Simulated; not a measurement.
**Si: single-point calculation**

The run: single-point calculation of Si (slab, 23 atoms in the cell). Method and program: DFT PBE, scalar-relativistic, plane waves, PAW, no spin polarisation.

The structure derives from an entry of the Crystallography Open Database. It belongs to a series of runs on one base structure; here: Si vacancy. Figures and captions count atoms from 1; the log counts them from 0 in places.

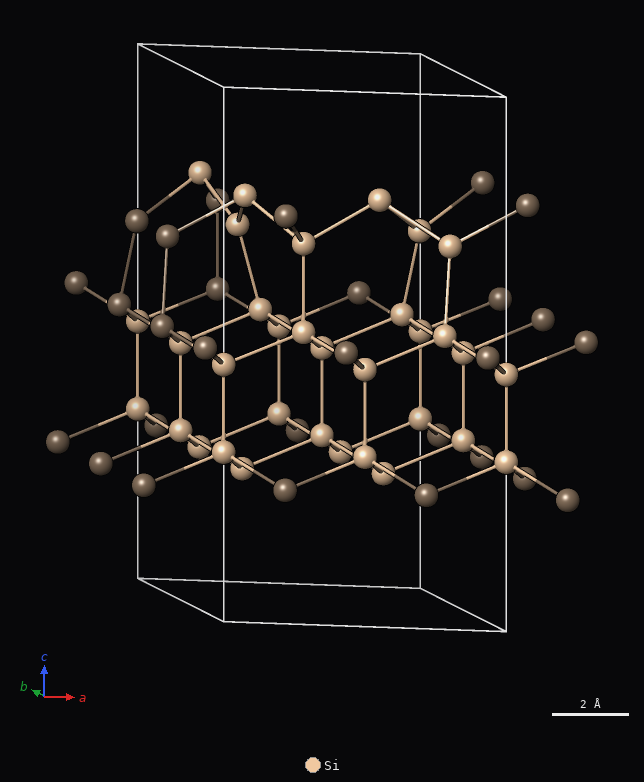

The structure as given in the input (ball-and-stick view of the cell of the calculation, with the vacuum cut short, seen slightly off an axis; neighbours outside the cell are drawn fainter). Near neighbours in the crystal (not all of them lie inside the picture): Si has 3 Si at 2.33 to 2.40 Å; Si has 4 Si at 2.34 to 2.40 Å.

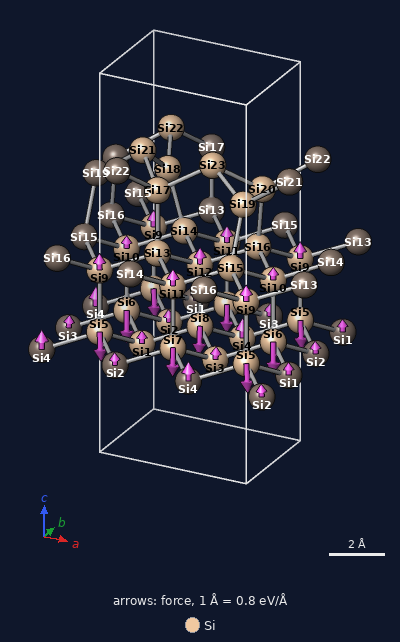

Forces on the atoms as pink arrows (ball-and-stick view of the cell of the calculation, with the vacuum cut short, seen slightly off an axis; neighbours outside the cell are drawn fainter; atoms are numbered from 1 in the order of the input); the smallest are left out. The largest act on Si6 (1.01 eV/Å); Si5, Si7, Si8 (0.92 eV/Å); Si4 (0.61 eV/Å); Si9, Si11, Si12 (0.52 eV/Å), among others. The geometry is not a stationary point of this energy.

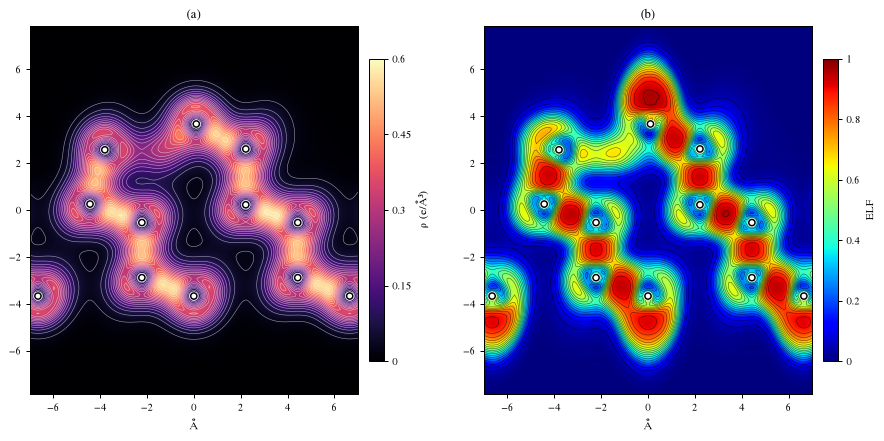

(a) valence charge density (pseudo); (b) ELF on the (110) plane of the calculation cell, a cut from vacuum to vacuum. Circles mark the nuclei in the plane (Si). Si–Si (2.38 Å): ρ is about 0.52 e/Å³ halfway, a local maximum along the line; the ELF peaks at about 0.95 between the atoms (a shared electron pair). The density dies away to nearly zero in the vacuum. In a PAW calculation such maps are meaningful between the atoms, not at the nuclei.

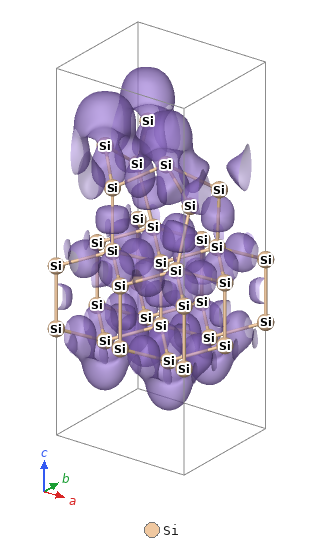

Isosurface of the electron localisation function at 0.8 (purple), seen slightly off an axis. Core shells and regions of very low density are left out. Sticks mark near contacts. Counts are for one cell; the picture repeats the cell along the surface.  Values along the shortest contacts: Si–Si (2.33 Å): the ELF peaks at about 0.90 between the atoms (a covalent bond). Si–Si (2.38 Å): the ELF peaks at about 0.95 between the atoms (localised, shared-pair bonding).

The input that produced these results follows, with the program's output.

The input:
```yaml
crystal:
  lattice:
    - [7.680509, 0.0, 0.0]
    - [-3.8402545, 6.65151592, 0.0]
    - [0.0, 0.0, 24.054997865]
  atoms:
    - { symbol: Si, position: [0.1666666665, 0.333333333, 0.3533569218] }
    - { symbol: Si, position: [0.1666666661, 0.8333333326, 0.3533569218] }
    - { symbol: Si, position: [0.666666667, 0.333333333, 0.3533569218] }
    - { symbol: Si, position: [0.6666666665, 0.8333333326, 0.3533569218] }
    - { symbol: Si, position: [0.0, 0.0, 0.3859442748] }
    - { symbol: Si, position: [-5.0e-10, 0.4999999995, 0.3859442748] }
    - { symbol: Si, position: [0.5000000005, 0.0, 0.3859442748] }
    - { symbol: Si, position: [0.5, 0.4999999995, 0.3859442748] }
    - { symbol: Si, position: [0.0, 0.0, 0.4837063235] }
    - { symbol: Si, position: [-5.0e-10, 0.4999999995, 0.4837063235] }
    - { symbol: Si, position: [0.5000000005, 0.0, 0.4837063235] }
    - { symbol: Si, position: [0.5, 0.4999999995, 0.4837063235] }
    - { symbol: Si, position: [0.3333333335, 0.1666666665, 0.5152738095] }
    - { symbol: Si, position: [0.3326782594, 0.6663391293, 0.5165273412] }
    - { symbol: Si, position: [0.8336608707, 0.1673217401, 0.5165273412] }
    - { symbol: Si, position: [0.8336608703, 0.6663391293, 0.5165273412] }
    - { symbol: Si, position: [0.3333333335, 0.1666666665, 0.6142912048] }
    - { symbol: Si, position: [0.2376446652, 0.6188223322, 0.6127486826] }
    - { symbol: Si, position: [0.8811776678, 0.2623553342, 0.6127486826] }
    - { symbol: Si, position: [0.8811776675, 0.6188223322, 0.6127486826] }
    - { symbol: Si, position: [0.1745571415, 0.3254428581, 0.6586280084] }
    - { symbol: Si, position: [0.174557141, 0.8491142825, 0.6586280084] }
    - { symbol: Si, position: [0.6508857171, 0.3254428581, 0.6586280084] }
basis:
  ecutwfc: 420.0
  fft_grid_basis: typed
kpoints:
  mp_grid: { grid: [9, 9, 1] }
hamiltonian:
  xc: pbe
  pseudopotentials: { kind: paw }
scf:
  occupations: { method: gaussian, width: 0.1 }
output:
  forces: true
  eigenvalues: true
  band_densities:
    - { e_range: [-2.0, -1.0] }
    - { e_range: [-1.0, -0.5] }
    - { e_range: [-0.5, -0.25] }
    - { e_range: [-0.25, 0.0] }
    - { e_range: [0.0, 0.25] }
    - { e_range: [0.25, 0.5] }
    - { e_range: [0.5, 1.0] }
    - { e_range: [1.0, 1.5] }
  band_residual_tolerance: 1.0e-05
  write_potential: true
  elf: true
  write_density: true
  volumetric_format: npy
efield:
  axis: 3
  dipole_correction: true
  ramp_width: 0.04
checkpoint:
  read: start.run
  write: ck
  compress: false
  write_wavefunctions: false
  write_every: 100000
```

Run as:
```bash
dft run input.yaml --threads 4 --pin off --max-ram 8847MiB --backend cpu --events-out ev --progress --plain --runs-dir out
```

What the program printed:
```
Engine: dft, aarch64-unknown-linux-gnu
Pseudopotentials: kind: paw
Pseudopotential: Si, paw, valence charge 4, recommended cutoff 420 eV (normal), Si.paw
Functional definition: PBE
  parameter kappa = 0.804
  parameter beta = 0.06672455060314922
  exchange = pbe_x(kappa = kappa, mu = beta*pi^2/3)
  correlation = pbe_c(beta = beta)
Crystal: 23 atoms, lattice volume = 1228.898 Å³
Basis set: ecut = 420 eV, 23955 PW (Γ), exchange–correlation on 108×108×324 points (8 copies of the dense FFT grid, shifted against one another)
Bands: 69, of which v1, the nominal top of the filled ones, is band 46 counted from 1 (45 counted from 0)
Symmetry: 6 space group operations
Space group: P3m1 (ITA 156), of the structure as read, at distance tolerance 1.1e-4 Å
k-points: 12 of 81 (time reversal used)
Non-local potential: Si, projectors of the file, l = 0: 2, l = 1: 2, l = 2: 2
PAW form: soft (Blöchl's): semilocal exchange-correlation on the pseudo side does not see the compensation charge
PAW one-centre angular grid: Si, 110 points (default); XC on 64 Gauss nodes
Initial density: read from a saved state, or passed on in memory by an earlier SCF of this step, an earlier step, the calling program or the single point that the run made first
Stability of the state it starts from, as read at its close in the unpolarized treatment: not read negative (Ritz values of 1 − χ₀K, real part plus size of imaginary part, from 1.0 to 1.3, by its mixing steps under the symmetry group of the SCF that read it)
Initial wavefunctions: pseudopotential atomic-orbital guess
Functional: x = pbe(κ = 0.804, μ = 0.2195149727645171), c = pbe(β = 0.06672455060314922)
iter 1 solved again at ethr=1.42e-6 eV; its pass at ethr=3.10e-3 eV (dr2=1.31e-3 eV) is discarded
SCF iter   1: F=—  HF=-14613.764660 eV  |F-HF|=—  |Δ(HF+E_count)|=         —  Δρ=1.25e-5  dr2=2.36e-5  ethr=1.42e-6  p=-0.089 e·Å  D=-1.30e-2 V/Å  ΔV_dip=0.31 eV  dr2_dipole=1.10e-5  V_vac-E_F(+/−)=5.14/4.83 eV  ⟨swp⟩=4.1  Hψ=7396  notcnv=0
efield: sawtooth ramp at fractional position 0.9800 (handed on by an earlier solve), width 0.0400; the density the first Hamiltonian is built on has a dipole p = -0.089 e·Å; the dipole correction subtracts the counter field D = -1.30e-2 V/Å, which shifts the + side's vacuum level by +0.31 eV against the − side's; the planar-averaged density in the ramp window peaks in size at 5.7e-8 e/Å³
preconditioner: auto → LDOS  [metal: Δε(μ)=0.043 eV  Ē_g=7.311 eV  σ=0.100 eV  W_gap=0.24  n_scr=108 (ndim 8)  ℏωp=10.2 eV  f_vac=0.530  D(μ)=13.27/eV (n_scr^D=52)  β→1.0]
SCF iter   2: F=—  HF=-14613.764748 eV  |F-HF|=—  |Δ(HF+E_count)|=   8.81e-5  Δρ=4.70e-6  dr2=3.19e-6  ethr=2.57e-8  p=-0.089 e·Å  D=-1.31e-2 V/Å  ΔV_dip=0.31 eV  dr2_dipole=1.45e-6  V_vac-E_F(+/−)=5.14/4.83 eV  ⟨swp⟩=2.3  Hψ=1376  notcnv=0
SCF iter   3: F=—  HF=-14613.764748 eV  |F-HF|=—  |Δ(HF+E_count)|=   2.48e-9  Δρ=2.50e-6  dr2=6.48e-7  ethr=3.47e-9  p=-0.089 e·Å  D=-1.31e-2 V/Å  ΔV_dip=0.31 eV  dr2_dipole=2.48e-7  V_vac-E_F(+/−)=5.14/4.83 eV  ⟨swp⟩=1.2  Hψ=919  notcnv=0
SCF iter   4: F=-14613.764748 eV  HF=-14613.764748 eV  |F-HF|=6.45e-8  |Δ(HF+E_count)|=   5.39e-8  Δρ=9.82e-7  dr2=6.70e-8  ethr=1.09e-10  p=-0.089 e·Å  D=-1.31e-2 V/Å  ΔV_dip=0.31 eV  dr2_dipole=2.10e-8  V_vac-E_F(+/−)=5.14/4.83 eV  ⟨swp⟩=32.4  Hψ=9464  notcnv=0
SCF 1 converged in 4 iterations: F = -14613.764748 eV  dr2 = 6.70e-8
  greatest PAW one-centre occupation: 0.679 electrons in one spin orbital (limit 2), on the Si atom at site 21 (counted from 0), in its partial waves of l = 0
WARN: The output density's exchange-correlation potential varies sharply where the density is thin. Do not read a vacuum level from v_tot or v_xc, or from such a field of the output density. On a cell that repeats whose density bears no net charge and no dipole along the vacuum's axis use v_es (v_loc + v_h of the components); under efield.dipole_correction with no amplitude use v_es + v_field, which holds any external_charges[].barrier, or the levels of the report's work_function block, which leave it out; under a non-zero efield.amplitude the vacuum is tilted and has no level; on a cell that repeats and bears such a dipole with no correction it is tilted too, and efield.dipole_correction with no amplitude gives each side of its ramp a level where efield: is served; in a cell that repeats whose density bears a net charge (total_charge, or a fill off its count) it is curved and has none; of a slab under crystal.periodic whose density bears no net charge use v_es, which has a level on each side, short of where the two are joined; of another it falls or rises all the way out and has none; of a slab beside external_charges read slab_vacuum_level instead, which it has where they leave it neutral. The grid or the basis barely resolves most such structure, and the values can differ between equally converged runs; as a rule a tighter scf.convergence.dr2_threshold does not remove it. Where the density itself ripples (under the LDA too) a higher basis.ecutwfc lessens it. The files hold the spikes' plane waves up to the density's cutoff. Files: v_tot_of_output_density and the like, and their columns of v_z.tsv (output.write_potential); v_xc_of_output_density and the like, and their columns of v_comp_z.tsv (output.write_potential_components). Measured: with its Gaussian average of σ = 0.25 Å subtracted twice, the exchange-correlation potential is over 0.1 eV at 78 of the grid points where the equally averaged density (valence and model cores) is under 1e-3 e/Å³, and 0.434 eV at the most among them, at an averaged density of 9.7e-4 e/Å³. The input density's (outcome.potential() and, of a run that writes arrays, v_tot and v_xc) is over 0.1 eV, so measured, at 78 points of its own thin density, 0.434 eV at the most. See output.write_potential in the manual, Limitations
SCF converged after 4 iterations
Free energy (F): -14613.764748 eV
Harris-Foulkes:  -14613.764748 eV  (|F-HF|=6.45e-8)
Internal energy: -14613.698464 eV  (E = F + TS)
E sigma→0 (E₀):  -14613.731606 eV
Entropy (-TS):   -0.066285 eV (-2.882 meV/atom)
Fermi energy:    -0.814974 eV
Dipole field:    D = -0.013143 V/Å  (p = -0.089257 e·Å, saw-weighted, corrected)
Work function:   Φ+ = 5.1453 eV   Φ− = 4.8292 eV
Levels:          The Fermi level and band energies are counted from a zero that moves with the ramp; work functions are not
--- Per-component energies (eV) ---
  E_band       = -507.853405
  E_kinetic    = 907.588399
  E_local      = -23849.473930  (includes V_loc(G=0)·N_el)
  E_nonlocal   = 598.569364
  E_hartree    = 11474.141611
  E_xc         = -1258.540970
  E_vxc        = -1059.631055  (∫ρ·V_xc dr)
  E_paw        = -11789.937312  (= ΣΔE_a)
  E_vpaw       = -53.039422  (= ΣTr[D̂ρ^β])
  E_aug_tail   = 0.000147  (compensation charges beyond the density's cutoff)
  E_efield     = 0.000587  (sawtooth field / dipole correction)
  E_vefield    = -0.143868  (∫n·V_field dr)
  E_ewald      = 9303.953641
  E_smearing   = -0.066285  (= −TS)
  E_closure    = 0.000000  (closes the sum)
  Σ components = -14613.764748   (vs F -14613.764748, Δ=0.00e0)
--- Forces (eV/Å), atoms counted from 1 ---
  atom   1  Si    -0.02493131     0.01439410     0.40753333
  atom   2  Si     0.00000000    -0.02878820     0.40753333
  atom   3  Si     0.02493131     0.01439410     0.40753333
  atom   4  Si     0.00000000     0.00000000     0.61475610
  atom   5  Si     0.03547703     0.02048267    -0.91566267
  atom   6  Si    -0.00000000    -0.00000000    -1.01186122
  atom   7  Si    -0.03547703     0.02048267    -0.91566267
  atom   8  Si    -0.00000000    -0.04096535    -0.91566267
  atom   9  Si    -0.00518911    -0.00299594     0.52442455
  atom  10  Si     0.00000000     0.00000000     0.40168747
  atom  11  Si     0.00518911    -0.00299594     0.52442455
  atom  12  Si     0.00000000     0.00599187     0.52442455
  atom  13  Si     0.00000000    -0.00000000    -0.00830308
  atom  14  Si     0.00187365     0.00108175     0.00276449
  atom  15  Si    -0.00000000    -0.00216351     0.00276449
  atom  16  Si    -0.00187365     0.00108175     0.00276449
  atom  17  Si     0.00000000     0.00000000    -0.01831146
  atom  18  Si     0.01128124     0.00651323    -0.00575487
  atom  19  Si    -0.00000000    -0.01302645    -0.00575487
  atom  20  Si    -0.01128124     0.00651323    -0.00575487
  atom  21  Si    -0.00827999     0.00478045    -0.00593064
  atom  22  Si    -0.00000000    -0.00956091    -0.00593064
  atom  23  Si     0.00827999     0.00478045    -0.00593064
  max |Σ_I F_I| component: 9.04e-5 eV/Å
--- Band table (eV; the first three rows and the last of 12) ---
  k-point 0: bands = ["-12.4656", "-11.6742", "-10.7924", "-10.2973", "-10.1481", "-10.1481", "-9.5461", "-9.5461", "-9.5311", "-8.8214", "-8.8214", "-8.5623", "-7.7730", "-7.7730", "-7.7261", "-7.3671", "-7.3577", "-7.3577", "-6.7690", "-6.2115", "-6.2115", "-4.6977", "-4.2961", "-3.7793", "-3.7793", "-3.7500", "-3.4491", "-3.4491", "-3.2747", "-3.2747", "-3.2620", "-2.6539", "-2.5672", "-2.5672", "-2.3913", "-2.2031", "-2.2031", "-1.7138", "-1.7138", "-1.4433", "-1.3926", "-1.3926", "-1.3402", "-1.0689", "-1.0071", "-1.0071", "-0.6825", "-0.6825", "-0.1683", "0.3427", "0.4015", "0.4015", "0.8069", "1.0154", "1.1544", "1.2916", "1.2916", "1.5392", "1.5392", "1.6898", "1.6898", "1.6898", "2.0044", "2.1054", "2.1054", "2.3764", "2.5872", "2.5872", "2.8019"]
  k-point 1: bands = ["-12.4327", "-11.6503", "-10.7689", "-10.4211", "-10.2308", "-10.1791", "-9.6818", "-9.5320", "-9.4319", "-8.9002", "-8.8108", "-8.4848", "-7.7946", "-7.7913", "-7.7248", "-7.2736", "-7.2491", "-7.0450", "-6.7457", "-6.1713", "-6.1578", "-4.6934", "-4.3678", "-3.8820", "-3.8787", "-3.7235", "-3.4810", "-3.4170", "-3.3678", "-3.3214", "-3.2441", "-2.7414", "-2.6668", "-2.6421", "-2.4835", "-2.3002", "-2.2435", "-2.0009", "-1.7850", "-1.5139", "-1.5010", "-1.3971", "-1.2556", "-1.2383", "-1.0574", "-0.9895", "-0.6889", "-0.6799", "-0.1535", "0.4046", "0.6010", "0.6512", "0.9286", "1.1133", "1.3018", "1.4324", "1.4828", "1.5461", "1.5816", "1.6998", "1.8706", "1.8752", "2.0498", "2.1797", "2.2496", "2.3949", "2.5718", "2.5955", "2.8041"]
  k-point 2: bands = ["-12.3357", "-11.5864", "-10.8008", "-10.6355", "-10.3229", "-10.2465", "-9.9096", "-9.5119", "-9.4146", "-9.0822", "-8.7820", "-8.3510", "-7.8128", "-7.7063", "-7.4693", "-7.0788", "-6.9869", "-6.7218", "-6.5254", "-6.0167", "-5.9842", "-4.6954", "-4.5216", "-4.0770", "-4.0669", "-3.8071", "-3.7074", "-3.6968", "-3.3336", "-3.3279", "-3.1899", "-3.0163", "-2.8838", "-2.8746", "-2.6743", "-2.6345", "-2.3151", "-2.2282", "-1.9871", "-1.9338", "-1.6217", "-1.5221", "-1.2507", "-1.2404", "-1.1268", "-0.9036", "-0.7015", "-0.6434", "-0.1690", "0.4999", "0.9333", "1.1811", "1.2639", "1.3159", "1.4653", "1.5468", "1.6105", "1.6564", "1.9292", "2.0698", "2.0742", "2.1820", "2.1937", "2.4250", "2.4285", "2.6000", "2.7131", "2.8032", "2.9774"]
  k-point 11: bands = ["-11.8763", "-11.4468", "-11.3518", "-10.9910", "-10.5648", "-10.1935", "-9.9273", "-9.7870", "-9.4680", "-9.1725", "-9.1578", "-8.0200", "-7.4884", "-7.2611", "-6.9993", "-6.8002", "-6.7446", "-5.7734", "-5.6478", "-5.2777", "-5.0230", "-4.9259", "-4.7790", "-4.7420", "-4.6598", "-4.6045", "-4.2588", "-4.1749", "-3.5978", "-3.5185", "-3.4129", "-3.3429", "-3.2796", "-3.1567", "-3.1193", "-2.8832", "-2.8746", "-2.7998", "-2.5384", "-2.5384", "-2.2953", "-1.7768", "-1.3115", "-1.1972", "-0.9692", "-0.8347", "-0.6650", "-0.6116", "-0.1394", "1.1951", "1.3029", "1.3661", "1.5681", "1.8313", "2.0841", "2.3089", "2.3936", "2.4651", "2.5112", "2.6052", "2.7021", "2.9779", "3.0310", "3.0838", "3.1356", "3.1641", "3.2408", "3.2439", "3.2777"]
--- Band densities, each state counted as filled ---
  window                                       electrons  max residual (eV)  cut levels
  e_range: [-2, -1]                            10.864198             3.3e-9           0
  e_range: [-1, -0.5]                           4.938272             3.2e-9           0
  e_range: [-0.5, -0.25]                        3.679012             3.3e-9           0
  e_range: [-0.25, 0]                           3.259259             4.9e-9           0
  e_range: [0, 0.25]                            4.000000             3.0e-6           0
  e_range: [0.25, 0.5]                          0.000000                  -           0
  e_range: [0.5, 1]                             2.000000             3.2e-6           0
  e_range: [1, 1.5]                             0.962963             2.6e-6           0
```

Results in brief:

```tsv
quantity	value
outcome	converged
electrons treated	92
free energy	−14613.7647 eV
work function, top face	5.15 eV
work function, bottom face	4.83 eV
Fermi energy	−0.815 eV
gap on the k-point mesh	none (metallic)
work function (upper face)	5.15 eV
largest force (length of the vector)	1.012 eV/Å
hardware	4 threads of Arm Neoverse N1, 98 GiB of memory available, shared host
wall time	75 s (CPU time 4.7 min)
peak memory	2.3 GiB
```

Warnings of the run: the exchange-correlation potential is rough where the density is thin.
